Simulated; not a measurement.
# GaH₅SSi: inputs that go wrong

Aim: try 3 inputs for GaH₅SSi as typed, read how each ends, and find what has to change.

Method: the settings change from run to run; program: unnamed code, Gaussian basis.

## (1) The geometry

An earlier PBE0-D4 in a triple-zeta def2 set relaxation fixed the geometry.

SMILES `[SiH3][GaH][SH]`, 8 atoms, charge 0, spin multiplicity 1.

Atoms are counted from 1 here; the program's logs count them from 0.

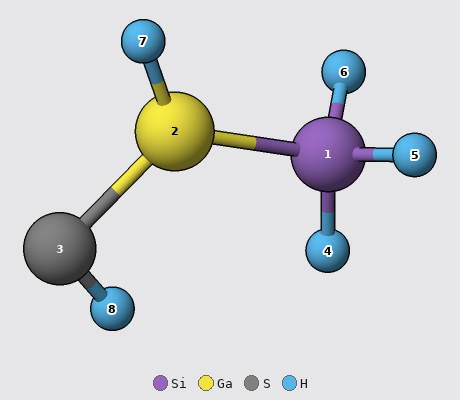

The structure; silicon purple, gallium yellow, sulfur grey, hydrogen blue; atoms are numbered from 1 in the order of the file.

As a file:

```mol
GaH5SSi
  3D, bonds by distance, orders not assigned

  8  7  0  0  0  0  0  0  0  0999 V2000
   -0.7534    0.8371   -0.6886 Si  0  0
    0.9804   -0.0201    0.7391 Ga  0  0
    1.0592   -2.1904    1.1180 S   0  0
   -1.6339   -0.2611   -1.1721 H   0  0
   -0.1633    1.5222   -1.8717 H   0  0
   -1.5925    1.8257    0.0434 H   0  0
    2.1125    0.7756    1.4707 H   0  0
   -0.0091   -2.4890    0.3612 H   0  0
  1  2  8  0
  2  3  8  0
  1  4  8  0
  1  5  8  0
  1  6  8  0
  2  7  8  0
  3  8  8  0
M  END
```

## (2) Input 1

Contents of in.yaml:

```yaml
crystal:
  periodic: [false, false, false]
  atoms:
    - {symbol: Si, position_ang: [-0.760742, 0.960922, -0.848551]}
    - {symbol: Ga, position_ang: [0.983355, -0.166887, 0.532856]}
    - {symbol: S, position_ang: [1.010091, -1.918444, 1.115943]}
    - {symbol: H, position_ang: [-1.630813, -0.412460, -1.083156]}
    - {symbol: H, position_ang: [0.118499, 1.393867, -2.223270]}
    - {symbol: H, position_ang: [-1.354738, 1.817029, 0.000580]}
    - {symbol: H, position_ang: [2.306307, 0.901977, 1.515105]}
    - {symbol: H, position_ang: [0.155892, -2.527792, 0.079974]}
basis:
  gaussian: {orbitals: ANO-RCC-VTZP}
hamiltonian: {xc: {name: B2PLYP}, dispersion: d2}
scf: {lower_state_search: light}
output: {forces: true}
```

Run with:

```
$ dft run in.yaml --threads 2 --pin off --events-out ev --progress --plain --max-ram 4352MiB
```

What it wrote:

```text
Error: YAML parse error: error: line 14 column 47: hamiltonian.dispersion: `d2` is not `none`, `rvv10`, `d3bj`, `d3bjatm`, `d4` or a map `{method: …, s8: …, a1: …, a2_bohr: …}` (numbers without units, a2 in bohr) or `{method: …, functional: …}`
  --> <input>:14:47
   |
12 | basis:
13 |   gaussian: {orbitals: ANO-RCC-VTZP}
14 | hamiltonian: {xc: {name: B2PLYP}, dispersion: d2}
   |                                               ^ hamiltonian.dispersion: `d2` is not `none`, `rvv10`, `d3bj`, `d3bjatm`, `d4` or a map `{method: …, s8: …, a1: …, a2_bohr: …}` (numbers without units, a2 in bohr) or `{method: …, functional: …}`
15 | scf: {lower_state_search: light}
16 | output: {forces: true}
   |
```

Run time: 0.05 s. Hardware: 2 threads of Intel Xeon Platinum 8259CL at 2.50GHz, shared host.

What is wrong: The program refused the input. d2 isn't among the dispersion terms that the program offers. Its coordinates are also moved off the relaxed structure. Fix: name d3bj, d3bjatm, d4 or rvv10, or leave the key out.

## (3) Input 2

Contents of in.yaml:

```yaml
crystal:
  periodic: [false, false, false]
  atoms:
    - {symbol: Xx, position_ang: [-0.753366, 0.837058, -0.688603]}
    - {symbol: Ga, position_ang: [0.980391, -0.020084, 0.739087]}
    - {symbol: S, position_ang: [1.059208, -2.190425, 1.118035]}
    - {symbol: H, position_ang: [-1.633924, -0.261100, -1.172062]}
    - {symbol: H, position_ang: [-0.163258, 1.522249, -1.871683]}
    - {symbol: H, position_ang: [-1.592483, 1.825690, 0.043366]}
    - {symbol: H, position_ang: [2.112474, 0.775584, 1.470706]}
    - {symbol: H, position_ang: [-0.009053, -2.488983, 0.361174]}
basis:
  gaussian: {orbitals: def2-TZVPP}
hamiltonian: {xc: {name: PBEsol}, dispersion: d3bj, pseudopotentials: {relativity: scalar}}
```

Launched as before.

What it wrote:

```text
Error: YAML parse error: error: line 4 column 16: `Xx` is not an element symbol (H … Og, case-exact)
 --> <input>:4:16
  |
2 |   periodic: [false, false, false]
3 |   atoms:
4 |     - {symbol: Xx, position_ang: [-0.753366, 0.837058, -0.688603]}
  |                ^ `Xx` is not an element symbol (H … Og, case-exact)
5 |     - {symbol: Ga, position_ang: [0.980391, -0.020084, 0.739087]}
6 |     - {symbol: S, position_ang: [1.059208, -2.190425, 1.118035]}
  |
```

It took 0.05 s on 2 threads of Intel Xeon Platinum 8259CL at 2.50GHz, shared host.

**Diagnosis.** The program refused the input. An element symbol is wrong. To mend it, correct the symbol.

## (4) Input 3

Contents of in.yaml:

```yaml
crystal:
  periodic: [false, false, false]
  atoms:
    - {symbol: Si, position_ang: [-0.775710, 0.851428, -0.793366]}
    - {symbol: Ga, position_ang: [0.952905, 0.049906, 0.681077]}
    - {symbol: S, position_ang: [1.178622, -2.296265, 1.085737]}
    - {symbol: H, position_ang: [-1.483470, -0.370103, -1.100168]}
    - {symbol: H, position_ang: [-0.231424, 1.516421, -1.805525]}
    - {symbol: H, position_ang: [-1.466664, 1.810861, 0.089682]}
    - {symbol: H, position_ang: [2.037213, 0.699076, 1.517785]}
    - {symbol: H, position_ang: [-0.092698, -2.568544, 0.349733]}
basis:
  gaussian: {orbitals: pcseg-2}
hamiltonian: {xc: {name: wB97}}
scf: {lower_state_search: full}
relax: {f_tol: 0.001, max_steps: 2}
output: {forces: true}
```

Same command.

What it wrote:

```text
Functional definition: wB97
  name "wB97"
  cite "Chai & Head-Gordon, J. Chem. Phys. 128, 084106 (2008) doi:10.1063/1.2834918"
  cite "Becke, J. Chem. Phys. 107, 8554 (1997) doi:10.1063/1.475007"
  parameter omega = 0.4/bohr
  parameter cx1 = 1.13116
  parameter cx2 = -2.74915
  parameter cx3 = 12.0900
  parameter cx4 = -5.71642
  parameter css1 = -2.55352
  parameter css2 = 11.8926
  parameter css3 = -26.9452
  parameter css4 = 17.0927
  parameter cos1 = 3.99051
  parameter cos2 = -17.0066
  parameter cos3 = 1.07292
  parameter cos4 = 8.88211
  # The coefficients of nought are those of the uniform gas.
  exchange = spin_sum(e_x_unif_sr(omega)*poly(b97_u_x, 1, cx1, cx2, cx3, cx4)) + exact_x_lr(omega)
  correlation = spin_sum(e_c_pw_same_spin*poly(b97_u_same, 1, css1, css2, css3, css4))
      + integral(e_c_pw_opposite_spin*poly(b97_u_opposite, 1, cos1, cos2, cos3, cos4))
1146 factors; their error is unknown
388 factors; integrals over basis functions are off by at most 3.1e-5 eV
mean field evaluation 1: about -71176.7657 eV, gradient 2.4e1 eV
mean field evaluation 2: about -71177.6578 eV, gradient 2.0e1 eV
mean field evaluation 4: about -71178.3653 eV, gradient 9.4e-1 eV
mean field evaluation 8: about -71178.3308 eV, gradient 1.7e-1 eV
mean field evaluation 16: about -71178.3308 eV, gradient 8.3e-5 eV
mean field -71178.33082288 eV, -2615.7554113352 hartree, gradient 8.3e-5 eV, S^2 0.000000; 0 other end points of the search recorded, 0 dependent functions left out
the calculation of the forces begins
reference -71178.33080810 eV, -2615.7554107921 hartree; 33, 33 occupied and 148, 148 virtual orbitals, 1146 factors
relax step   1: F+E_penalty+E_count = -71178.33082288 eV  Δ(F+E_penalty+E_count) = +0.000e0 eV  max|allowed force component| = 3.844e0 eV/Å  Δτ_max = 0.0000 Å  (31 SCF iters, accepted)
these checks for a lower state are left out or cut short: starts, cluster_reference, orbital_swaps, neighbouring_geometries, increment
1146 factors; their error is unknown
388 factors; integrals over basis functions are off by at most 2.9e-5 eV
mean field -71179.11089930 eV, -2615.7840786151 hartree, gradient 2.6e-5 eV, S^2 0.000000; 0 other end points of the search recorded, 0 dependent functions left out
the calculation of the forces begins
reference -71179.11088438 eV, -2615.7840780669 hartree; 33, 33 occupied and 148, 148 virtual orbitals, 1146 factors
relax step   2: F+E_penalty+E_count = -71179.11089930 eV  Δ(F+E_penalty+E_count) = -7.801e-1 eV  max|allowed force component| = 1.047e0 eV/Å  Δτ_max = 0.1978 Å  (34 SCF iters, accepted)
Error: geometry relaxation did not converge after 2 steps: max|allowed force component| = 1.05e0 eV/Å (threshold 1.0e-3). Raise `relax.max_steps` over both its present limit and 2, loosen `relax.f_tol`, or start from a geometry closer to equilibrium. Where this run's directory can be resumed (`checkpoint.write`), a resume goes on for up to `relax.max_steps` more
```

Run time: 19 s. Hardware: 2 threads of Intel Xeon Platinum 8259CL at 2.50GHz, shared host; peak memory 0.39 GiB.

What is wrong: The run did not converge. The relaxation is allowed too few steps for its threshold. The start was also shaken off the relaxed geometry, so there is far to go. Cure: raise relax.max_steps.

## (5) Summary

| input | level | ended | cause | time |
| --- | --- | --- | --- | --- |
| 1 | B2PLYP/ANO-RCC-VTZP | refused | d2 isn't among the dispersion terms that the program offers | 0.05 s |
| 2 | PBEsol/def2-TZVPP | refused | an element symbol is wrong | 0.05 s |
| 3 | wB97/pcseg-2 | not converged | the relaxation is allowed too few steps for its threshold | 19 s |

In words: 2 refused, 1 not converged. A refusal costs next to no computing time.
